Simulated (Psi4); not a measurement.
**HNC (hydrogen isocyanide): HF/aug-cc-pV5Z (density fitting, sweep point 4)**

Aim: the energy change on altering one bond length of HNC (hydrogen isocyanide) at HF/aug-cc-pV5Z (density fitting, sweep point 4), from 2 runs. 

The calculation is run with Psi4 1.11.

**What is known from experiment.**

For gaseous hydrogen isocyanide in its ground vibrational state, the rotational constant B of HN¹³C is 43545.6000 ± 0.0047 MHz (one standard deviation), from a fit that combines the J = 1–0 frequency observed in the dark cloud LDN 1512 with laboratory data [1]. Hyperfine structure in the same astronomical transition gives ¹⁴N quadrupole couplings eQq of 272.5 ± 5.1 kHz for HN¹³C, with the other hyperfine parameters held fixed, and 288.2 ± 7.1 kHz for DNC [1]. An earlier laboratory value for HNC, quoted in the same paper, is 264.5 ± 4.6 kHz, which agrees with that for HN¹³C within the uncertainties [1]. Deuteration alters the zero-point averaging, which may explain part of the higher DNC value. The deuterium coupling in DNC is 265.9 ± 8.3 kHz [1].

A weak emission band near 3650 cm⁻¹, recovered by spectral reconstruction after photolysis of methyl cyanoformate at 193 nm, is tentatively assigned to the N–H stretch [2]. Anharmonicity places this fundamental roughly 170 cm⁻¹ below the harmonic wavenumber. The N–C stretch lies at 2027.6 cm⁻¹ in solid argon at 5 K, with a matrix-site variant at 2023.5 cm⁻¹ that weakens on annealing [4]. Circumstellar HNC around V4334 Sgr absorbs at 21.61 µm [3], a position that matches the bending fundamental, near 460 cm⁻¹.

Sources

[1] "Hyperfine structure in the J = 1-0 transitions of DCO+, DNC, and HN13C: astronomical observations and quantum-chemical calculations" (2009, arXiv:0909.0390)
[2] "Predissociation of methyl cyanoformate: The HCN and HNC channels" (2016, arXiv:1606.06230)
[3] "The infrared view of dust and molecules around V4334 Sgr (Sakurai's Object): a 20-year retrospective" (2020, arXiv:2002.00907)
[4] "Cyanides, Isocyanides, and Hydrides of Zn, Cd and Hg from Metal Atom and HCN Reactions: Matrix Infrared Spectra and Electronic Structure Calculations" (2021, doi:10.1002/cphc.202100011)

The runs below aren't set against these values.

### Step 1. The system as given

HNC: 3 atoms, total charge 0, spin state singlet. SMILES: `[C-]#[NH+]`. Geometry: relaxed at GFN2-xTB.

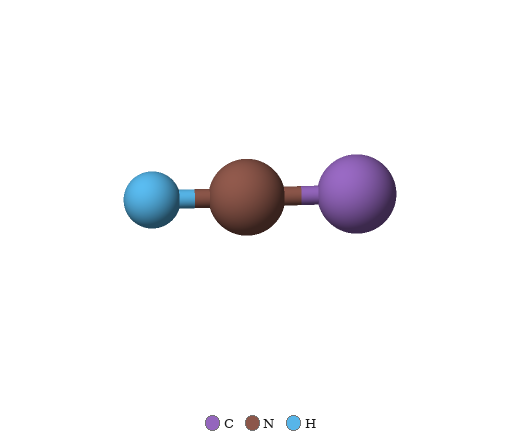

Viewed from a chosen angle; carbon purple, nitrogen brown, hydrogen blue.

### Step 2. A single-point energy at HF/aug-cc-pV5Z (density fitting, sweep point 4)

Input file job.in:

```
memory 1600 MB

molecule {
  0 1
  C     -1.17489942     1.66494320    -0.45517833
  N      0.05722091    -0.08021887     0.02224208
  H      1.11767852    -1.58472433     0.43293626
  units bohr
  symmetry c1
}

set basis aug-cc-pV5Z
set reference rhf
set puream true
set scf_type df

energy('scf')
```

Command:

```bash
psi4 -i job.in -o job.out -n 1
```

job.out, shortened:

```text
[...]
  Running in c1 symmetry.
[...]
  Nuclear repulsion =   24.371096260615673
[...]
  Multiplicity = 1
[...]
  Nalpha       = 7
  Nbeta        = 7
[...]
    Number of basis functions: 334
[...]
   @DF-RHF iter   1:   -92.86846148413021   -8.67033e-01   8.70410e-04 ADIIS/DIIS
[...]
   @DF-RHF iter   6:   -92.90107050250361   -6.83704e-07   4.94884e-07 DIIS
[...]
    Orbital Energies [Eh]
    ---------------------
    Doubly Occupied:
       1A    -15.602676     2A    -11.291551     3A     -1.270457
       4A     -0.876716     5A     -0.524852     6A     -0.524852
       7A     -0.489805
[...]
  @DF-RHF Final Energy:   -92.90107050250361
   => Energetics <=
    Nuclear Repulsion Energy =             24.3710962606156727
    One-Electron Energy =                -173.3824985476234133
    Two-Electron Energy =                  56.1103317845041190
    Total Energy =                        -92.9010705025036145
[...]
 Multipole Moments:
 ------------------------------------------------------------------------------------
     Multipole            Electronic (a.u.)      Nuclear  (a.u.)        Total (a.u.)
 ------------------------------------------------------------------------------------
 L = 1.  Multiply by 2.5417464519 to convert [e a0] to [Debye]
 Dipole X            :         -0.1383365            0.8293210            0.6909845
 Dipole Y            :          0.1842547           -1.1051794           -0.9209247
 Dipole Z            :         -0.0000000            0.0000000            0.0000000
 Magnitude           :                                                    1.1513305
[...]
```

Run time: 11 s. Hardware: 1 thread of Intel Xeon Platinum 8488C (Sapphire Rapids), shared host; peak memory 0.85 GiB.

### Step 3. The distorted shape

Input file calc.dat:

```
memory 1600 mb

molecule m {
  C     -1.42128947     2.01392837    -0.55064919
  N      0.05722091    -0.08021887     0.02224208
  H      1.11767852    -1.58472433     0.43293626
  units au
  symmetry c1
}

set basis aug-cc-pV5Z
set puream true
set scf_type df

e_tot, wfn = energy("scf", return_wfn=True)
```

Command:

```bash
psi4 -n 1 calc.dat calc.out
```

calc.out, shortened:

```text
[...]
  Running in c1 symmetry.
[...]
  Nuclear repulsion =   21.030798272470076
[...]
  Multiplicity = 1
[...]
  Nalpha       = 7
  Nbeta        = 7
[...]
    Number of basis functions: 334
[...]
   @DF-RHF iter   1:   -92.76641902065646   -1.13475e+00   9.80397e-04 DIIS/ADIIS
[...]
   @DF-RHF iter   7:   -92.81094130262990   -6.60646e-08   1.00246e-07 DIIS
[...]
    Orbital Energies [Eh]
    ---------------------
    Doubly Occupied:
       1A    -15.624406     2A    -11.392977     3A     -1.173789
       4A     -0.846428     5A     -0.533104     6A     -0.459468
       7A     -0.459468
[...]
  @DF-RHF Final Energy:   -92.81094130262990
   => Energetics <=
    Nuclear Repulsion Energy =             21.0307982724700757
    One-Electron Energy =                -166.7041990110122356
    Two-Electron Energy =                  52.8624594359122710
    Total Energy =                        -92.8109413026298995
[...]
 Multipole Moments:
 ------------------------------------------------------------------------------------
     Multipole            Electronic (a.u.)      Nuclear  (a.u.)        Total (a.u.)
 ------------------------------------------------------------------------------------
 L = 1.  Multiply by 2.5417464519 to convert [e a0] to [Debye]
 Dipole X            :         -0.4813255            0.8870865            0.4057610
 Dipole Y            :          0.6407388           -1.1820749           -0.5413361
 Dipole Z            :         -0.0000000            0.0000000            0.0000000
 Magnitude           :                                                    0.6765255
[...]
```

Wall time 12 s (1 thread of Intel Xeon Platinum 8488C (Sapphire Rapids), shared host); peak memory 0.85 GiB.

### Step 4. Summary of results

At HF/aug-cc-pV5Z (density fitting, sweep point 4):

```
                                                         quantity         value
                                        first shape: total energy  -92.90107 Eh
                                       first shape: dipole moment        2.93 D
                                         first shape: HOMO energy     -13.33 eV
                                         first shape: LUMO energy       0.46 eV
                                       first shape: HOMO–LUMO gap      13.79 eV
                                    distorted shape: total energy  -92.81094 Eh
                                   distorted shape: dipole moment        1.72 D
                                     distorted shape: HOMO energy     -12.50 eV
                                     distorted shape: LUMO energy       0.55 eV
                                   distorted shape: HOMO–LUMO gap      13.05 eV
energy change with the C1–N2 bond stretched from 1.158 to 1.390 Å      2.453 eV
```

In words: With the C1–N2 bond stretched from 1.158 to 1.390 Å the energy rises by 2.45 eV (237 kJ/mol). The first shape isn't relaxed at this level, so the change isn't measured from a minimum.
